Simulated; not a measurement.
# The substitutional impurity Cl_N in Si3N4 (P6_3/m) at charge −1, part 2 of 2

Aim: the structure, spin and electronic states of Cl_N in Si3N4 (P6_3/m) with charge −1. The model is a cell of 126 host atoms with 1 N taken out and 1 Cl put in.

Plane-wave PAW DFT, PBEsol; relaxation and single points of a defect supercell at fixed charge in a uniform background.

So far: The starting structure; Geometry, PBEsol.

## 2. Geometry, PBEsol (continued)

Level of this step: plane-wave PAW DFT, PBEsol; relaxation of all atoms of a defect supercell at fixed charge in a uniform background; PAW set soft_1.

Step by step (22 of 29):

```tsv
step	energy less that of the first step (eV)	largest force component (eV/Å)
1	0.0000	12.4675
2	-5.7739	4.0420
4	-9.1857	2.3290
5	-9.9455	1.3133
6	-10.3044	1.7983
8	-10.3486	0.8512
9	-10.4558	0.1388
10	-10.4662	0.1911
12	-10.7020	1.1873
13	-11.0669	1.7720
14	-11.5084	1.7596
16	-12.3676	1.0681
17	-12.7767	0.9124
18	-13.2691	1.4790
20	-14.1488	0.4237
21	-14.1437	1.0657
22	-14.2902	0.1134
24	-14.3222	0.1273
25	-14.3274	0.0841
26	-14.3309	0.0713
28	-14.3333	0.0229
29	-14.3336	0.0185
```

Relaxation steps 8, 21 were tried and not accepted.

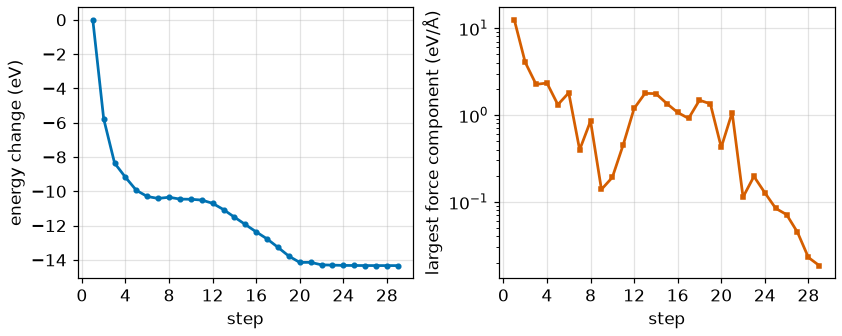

Energy and largest force along the relaxation.

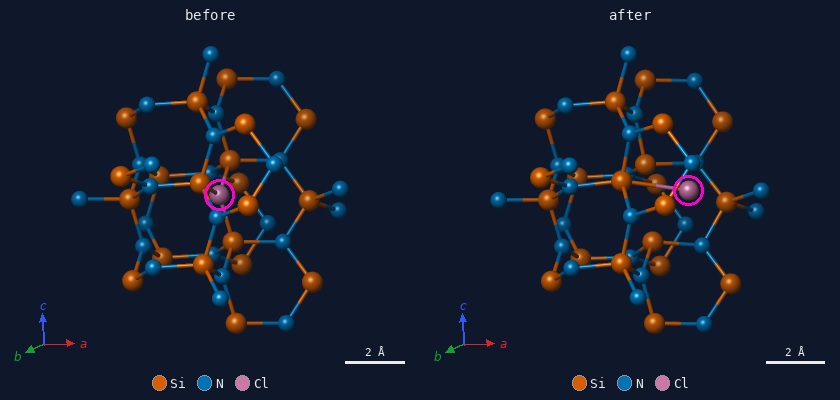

Before and after: the atoms that start within 5 Å of the centre. Cl83, which moves most, is ringed if it is among them.

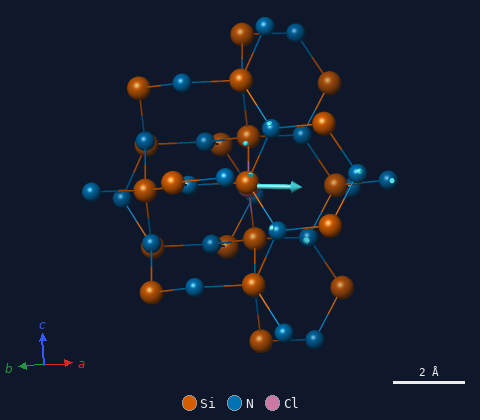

Displacements in the relaxation from the typed sites near the centre, scaled, the mean shift taken out; the longest in the cell stands for 2.12 Å.

The atoms that moved most (Å, from the sites as typed, ahead of the random displacement, the mean shift of all atoms taken out):

```tsv
atom	dx	dy	dz	length
Cl83	2.101	-0.191	-0.193	2.119
Si101	-0.042	-0.162	-0.139	0.218
N81	-0.076	0.195	-0.050	0.215
Si56	0.053	0.112	0.132	0.181
N74	-0.106	-0.127	0.057	0.175
N116	-0.018	-0.139	0.091	0.167
N68	0.060	-0.153	0.032	0.167
N78	0.046	0.133	-0.006	0.141
```

The largest force component ends at 0.0185 eV/Å, within the tolerance of 0.02 eV/Å. The energy fell by 14.33 eV, counted from the randomly displaced start.

Neighbours of Cl83 at the end:

```tsv
atom	distance (Å)
Si56	2.365
Si54	2.690
N74	2.703
N78	2.729
N68	2.730
Si59	2.748
Si101	2.824
N81	2.826
N123	2.844
```

Among the bonds that opened: Cl83–Si101 1.74 to 2.82 Å; Cl83–Si59 1.74 to 2.75 Å.

## 3. Levels and charges at this geometry

The relaxed structure is kept and the sampling changed to a 2×2×2 shifted mesh. This run also reports how far each state near the gap is spread, and the spin density at the nuclei.

The sampling is now a 2×2×2 shifted mesh.

The input, qm1_M1.point/input.yaml:

```yaml
crystal:
  checkpoint: "../qm1_M1.relax.run"
  host: checkpoint
total_charge: -1
basis:
  ecutwfc: 420
  xc_grid: 2
hamiltonian:
  xc: pbesol
  pseudopotentials: { kind: paw, paw: { folder: soft_1 }, xc_functional: pbe }
kpoints:
  mp_grid: { grid: [2, 2, 2], shift: [0.5, 0.5, 0.5] }
magnetization:
  spin_polarized: true
  initial_magnetization: 1
  spin_locking: { lock_magnetization: hard }
scf:
  occupations: { method: fermi_dirac, width: 0.01 }
  max_iter: 60
output:
  forces: true
  eigenvalues: true
  charged_corrections:
    epsilon: [4.29, 4.29, 4.37]
    static_epsilon: [8.29, 8.29, 8.25]
    defect_position: [0.576408, 0.453208, 0.583333]
  eigenstates: { localisation: true }
  populations: true
  efg: {}
checkpoint:
  read: "../qm1_M1.relax.run"
  write: "../qm1_M1.point.run"
  compress: false
  write_wavefunctions: false
  write_every: 100000
```

Started as:

```console
$ dft run input.yaml --threads 4 --pin off --max-ram 15073MiB --backend cpu --events-out ev --progress --plain --runs-dir out
```

Numbers of over 12 decimals in the logs are rounded to 6 here.

The program printed:

```text
[...]
crystal.checkpoint: the structure is that of <dir>, a `relax` run, at its step 29: its result, under pbesol at a charge of -1 e; 126 atoms read, 0 with a starting moment; crystal.structure_sha256 for this input is
[...]
Crystal: 126 atoms, lattice volume = 1318.628 Å³
Basis set: ecut = 420 eV, 25805 PW (Γ), exchange–correlation on 180×180×120 points (8 copies of the dense FFT grid, shifted against one another)
Bands: 416, of which v1, the nominal top of the filled ones, is band 290 counted from 1 (289 counted from 0)
Symmetry: 1 space group operations
[...]
k-points: 4 of 8 (time reversal used)
[...]
Stability of the state it starts from, as read at its close in the collinear treatment: not read negative (Ritz values of 1 − χ₀K, real part plus size of imaginary part, from 0.96 to 1.2, by its mixing steps under no symmetry); [...]
Starting moments: Σ|m| = 1 μB on 126 of 126 sites; this step starts from the density that it was given
[...]
iter 1 solved again at ethr=1.19e-7 eV; its pass at ethr=3.10e-3 eV (dr2=6.91e-4 eV) is discarded
[...]
SCF iter   5: F=-61630.847486 eV  HF=-61630.847486 eV  |F-HF|=2.60e-9  |Δ(HF+E_count)|=   2.06e-8  Δρ=2.36e-7 (↑2.36e-7 ↓2.29e-7)  dr2=3.95e-9  dr2_m=2.43e-11  M=1.000 μB ∫|m|=1.063 μB  ethr=5.75e-12  ⟨swp⟩=3.0  Hψ=7293  notcnv=0
SCF 1 converged in 5 iterations: F = -61630.847486 eV  dr2 = 3.95e-9
[...]
SCF converged after 5 iterations
Magnetization: 1.0000 μB (290.0000 up, 289.0000 down)
Absolute magnetization: 1.0650 μB (∫|ρ↑−ρ↓|, with the PAW one-centre terms)
[...]
Per-site moments (μB) at R_I (Å): [(9.817041782113598e-5, 0.714014), (1.7459304153463854e-6, 0.711121), (-2.835042513405961e-6, 0.715762), [... 123 left out ...]
Free energy (F): -61630.847486 eV
[...]
Internal energy: -61630.847486 eV  (E = F + TS)
E sigma→0 (E₀):  -61630.847486 eV
Fermi energy:    10.170474 (↑ 10.484951, ↓ 9.419590) eV
[...]
--- Forces (eV/Å), atoms counted from 1 ---
  atom   1  Si     0.00410207     0.00122749    -0.00014983
  atom   2  Si    -0.00115804    -0.00231926     0.00032988
  [... 38 atoms left out ...]
  atom  41  N      0.00076666    -0.00166857    -0.00133514
  [... 14 atoms left out ...]
  atom  56  Si     0.01871720     0.00662554    -0.01231676
  [... 2 atoms left out ...]
  atom  59  Si    -0.00375965     0.00522625    -0.00479341
  [... 2 atoms left out ...]
  atom  62  N     -0.00457481    -0.00245081     0.00170670
  [... 11 atoms left out ...]
  atom  74  N      0.00349933     0.00516770    -0.01039194
  [... 8 atoms left out ...]
  atom  83  Cl    -0.00634566    -0.01217483     0.00622106
  [... 17 atoms left out ...]
  atom 101  Si     0.00487641     0.00764011     0.00485770
  [... 6 atoms left out ...]
  atom 108  N     -0.00271825    -0.00673029     0.00237898
  [... 14 atoms left out ...]
  atom 123  N     -0.00772940    -0.00334034    -0.00061998
  [... 1 atom left out ...]
  atom 125  N     -0.00110517    -0.00278034    -0.00632625
  [... 1 atom left out ...]
  max |Σ_I F_I| component: 8.75e-6 eV/Å
--- PAW observables at the nuclei: V_zz in 10²¹ V/m², potentials from the cell's mean, atoms counted from 1 ---
  [... 80 lines on atoms farther from the defect left out ...]
  atom  41  N  V_zz =    -5.208002   η = 0.2018   by run symmetry: allowed
            electrostatic potential = -515.634114 V   contact ρ = 1403.990809 e/Å³   contact ρ_s (e/Å³): all electrons +0.210519, valence +0.229167
  [... 28 lines on atoms farther from the defect left out ...]
  atom  56  Si V_zz =    +2.164553   η = 0.6943   by run symmetry: allowed
[...]
atom  59  Si V_zz =    -1.612790   η = 0.5387   by run symmetry: allowed
[...]
atom  62  N  V_zz =    -5.213187   η = 0.2960   by run symmetry: allowed
[...]
atom  74  N  V_zz =    -5.712655   η = 0.1341   by run symmetry: allowed
[...]
atom  83  Cl V_zz =    +7.643142   η = 0.3901   by run symmetry: allowed
[...]
atom 101  Si V_zz =    +2.146583   η = 0.4079   by run symmetry: allowed
[...]
atom 108  N  V_zz =    -4.641471   η = 0.2792   by run symmetry: allowed
[...]
atom 123  N  V_zz =    -5.491793   η = 0.2004   by run symmetry: allowed
[...]
atom 125  N  V_zz =    -4.642058   η = 0.2982   by run symmetry: allowed
[...]
F Makov-Payne    = n/a  (the rows are of the electrons' constant alone; dft place-levels tells what screens the charge)
[...]
--- Band table (eV; the first three rows and the last of 8) ---
[...]
[... further k-points left out ...]
--- Löwdin populations: 126 sites ---
  site symbol       q [e]    m [muB]
     0     Si      2.6463     0.0002
     1     Si      2.6491     0.0001
  [... 38 atoms left out ...]
    40      N      5.8799     0.0148
  [... 14 atoms left out ...]
    55     Si      3.0013     0.1711
  [... 2 atoms left out ...]
    58     Si      3.0572     0.3676
  [... 2 atoms left out ...]
    61      N      5.8922     0.0195
  [... 11 atoms left out ...]
    73      N      5.8792     0.0011
  [... 8 atoms left out ...]
    82     Cl      7.2598     0.0268
  [... 17 atoms left out ...]
   100     Si      3.0711     0.0976
  [... 6 atoms left out ...]
   107      N      5.8867    -0.0001
  [... 14 atoms left out ...]
   122      N      5.8729     0.0048
  [... 1 atom left out ...]
   124      N      5.8911     0.0436
  [... 1 atom left out ...]
  spilling = 0.014158 (of n_electrons = 579.000000)
```

Elapsed: 4.6 min, on 4 threads of Intel Xeon Platinum 8124M at 3.00GHz (Skylake/Cascade Lake), shared host; peak memory 9.9 GiB.

The column dr2 measures how far the density is from self-consistency, as an energy; F and HF (Harris–Foulkes) agree once it is small.

Under PBEsol at a 2×2×2 shifted mesh the largest force component on this structure is 0.02 eV/Å.

From eigenstates.tsv, first k-point; energies on the run's zero. The participation number counts the atoms that a state is spread over, of 126; bands count from 0.

```tsv
spin	band	energy (eV)	occupation	participation	largest share on	share
down	283	7.832	1.00	38.3	N105	0.06
down	284	7.870	1.00	30.0	N62	0.09
down	285	7.931	1.00	35.7	N81	0.09
down	286	7.981	1.00	47.3	N62	0.06
down	287	8.167	1.00	9.1	Cl83	0.24
down	288	8.304	1.00	9.2	Cl83	0.28
down	289	10.511	0.00	8.1	Si59	0.26
down	290	11.325	0.00	9.3	Si56	0.21
down	291	12.695	0.00	95.0	Si101	0.03
down	292	12.758	0.00	103.0	Si4	0.02
down	293	12.819	0.00	96.9	Si45	0.03
up	284	7.857	1.00	29.1	N62	0.09
up	285	7.903	1.00	37.1	Cl83	0.09
up	286	7.969	1.00	48.2	N62	0.06
up	287	8.135	1.00	12.6	Cl83	0.20
up	288	8.213	1.00	8.9	Cl83	0.30
up	289	9.831	1.00	8.4	Si59	0.25
up	290	11.141	0.00	9.3	Si56	0.21
up	291	12.672	0.00	86.0	Si101	0.04
up	292	12.750	0.00	104.0	Si99	0.02
up	293	12.806	0.00	101.1	Si45	0.02
up	294	12.984	0.00	73.1	Si44	0.04
```

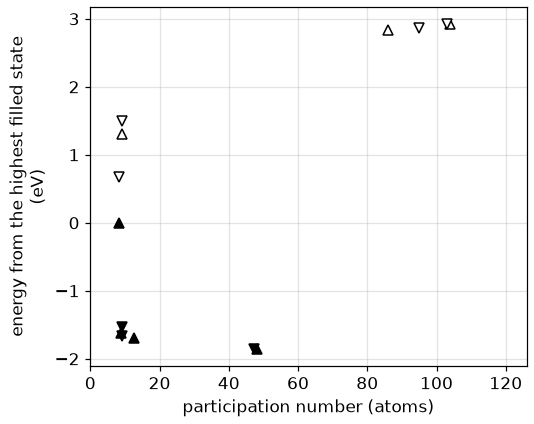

States next to the filling edge at the first k-point: energy against spread. Filled marks are occupied, open marks empty; triangles up and down are the spins.

Under PBEsol at the first k-point of a 2×2×2 shifted mesh, the highest filled state is spin up, spread over 8 of 126 atoms, and the lowest empty one, 0.68 eV above it, is spin down, spread over 8 of 126 atoms.

Löwdin populations of the atoms near the centre, and their excess over far atoms of the same element, which can also hold differences between inequivalent host sites (the log counts sites from 0):

```tsv
atom	distance from the centre (Å)	electrons	excess
Si101	1.54	3.071	0.421
Si56	1.65	3.001	0.351
Si59	1.75	3.057	0.407
Cl83	2.12	7.260	-
N62	2.73	5.892	-0.015
N123	2.76	5.873	-0.034
N108	2.80	5.887	-0.020
N74	2.85	5.879	-0.028
```

The largest moments in the atoms' spheres: Si59 0.08, N66 0.04, Si56 0.04, N125 0.03, N116 0.03, Cl83 0.02 μB.

Isotropic hyperfine couplings from the contact spin densities (Fermi contact term with core polarisation, no dipolar part), the largest:

```tsv
atom	isotope	distance from the centre (Å)	contact spin density (e/Å³)	A (MHz)
Si59	29Si	1.75	4.86	-639.5
Si56	29Si	1.65	2.16	-284.2
Si17	29Si	4.46	0.311	-40.9
Si12	29Si	4.44	0.165	-21.7
N125	14N	2.93	0.452	21.6
Si52	29Si	4.38	0.0989	-13.0
Si101	29Si	1.54	0.0932	-12.3
N66	14N	2.93	0.226	10.8
N41	14N	2.86	0.211	10.1
N62	14N	2.73	0.206	9.9
```

From the caveats of place-levels on the PBEsol run of this state at a 2×2×2 shifted mesh, each cut to its opening words:

- charge −1 (1 μB): flagged: stability check not made

## 4. Outcome

```
charge                                                                 : −1
total moment                                                           : 1.00 μB, locked in the input
energy gained in the first finished relaxation of this state as set up : 14.33 eV, from the randomly displaced start
largest displacement from the ideal sites                              : 2.12 Å
neighbours of Cl83                                                     : Si 2.37, Si 2.69, N 2.70, N 2.73, N 2.73, Si 2.75 Å
correction by place-levels, image charge and alignment (PBEsol)        : 0.09 eV
move of Cl83 off its site                                              : 2.12 Å
highest filled state at the first k-point                              : spin up, spread over 8 of 126 atoms
lowest empty state at the first k-point                                : 0.68 eV above it, spin down, spread over 8 of 126 atoms
largest contact hyperfine coupling                                     : -640 MHz (29Si, Si59)
```

At charge −1 the cell relaxes by 14.33 eV from its start (a figure that depends in part on that start) in its first finished relaxation; after the last one (PBEsol) atoms stand up to 2.12 Å from the ideal sites; at the first k-point the highest filled state is spread over 8 of 126 atoms and the lowest empty one lies 0.68 eV above it. place-levels (PBEsol) holds charge −1 at 1 μB, and puts (0/−1) at 2.27 eV above the valence top, with a gap of 4.19 eV. The energy fell by 14.334 eV from the randomly displaced start; against the sites as typed, Cl83 ends farthest off, by 2.12 Å, once the mean shift is taken out. Cl83 ends 2.12 Å from where it was put, so the defect's name tells the start alone. Against a neutral run at the same places, place-levels reads the difference in charge as narrow (1.39 Å where it is widest against the cell, wide from 1.51 Å); the carrier so read can be that of either run. What this leaves open: the images are only 8.7 Å apart; PBEsol makes the gap too small and tends to spread out bound carriers.

[Logs are printed without paths, hosts, clocks, repeated set-up lines and the standing remarks that a program may print on its own settings, such as how far it seeks lower states.]

[Hosts, paths, dates, database ids (printed as entryN), source tags and the programs' standing remarks are cut or masked in the printed files.]

[A defect's name tells the site on which it was built; relaxed atoms can leave that site.]

[For some hosts the program warned that the k-mesh of the response run may be too coarse for force constants and the static dielectric constant; such warnings are not shown here.]
